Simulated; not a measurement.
# Infrared spectrum of GaAs from first principles

GaAs, cubic, space group F4̄3m (No. 216); a = 5.665 Å. The modes were computed with r²SCAN by linear response (a plane-wave cutoff of 500 eV and 8 × 8 × 8 k-points), at the computed lattice constants. Each line is drawn with a width of 8 cm⁻¹, chosen for the plot; the lines are those of transverse modes, and the longitudinal ones of polar modes lie higher.

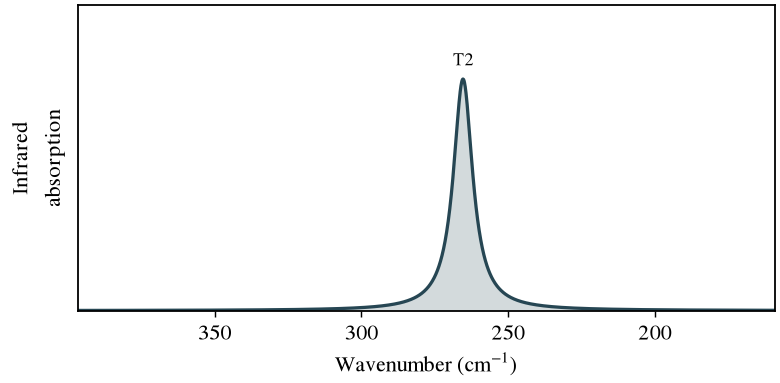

With two atoms in the primitive cell there are 3 optical modes. The two transverse ones lie at 265.4 cm⁻¹; the longitudinal one is lifted by its electric field. The vibrations raise the dielectric constant from 11.59 (electrons alone) to 13.55. By the Lyddane–Sachs–Teller relation the longitudinal partner of the single infrared mode then lies at 287 cm⁻¹.

Measured cost: 1.8 min on 4 threads of Arm Neoverse N1, shared host (DFPT phonons, r2SCAN, GaAs, 2 atoms, k-mesh 8×8×8, cutoff 500 eV).
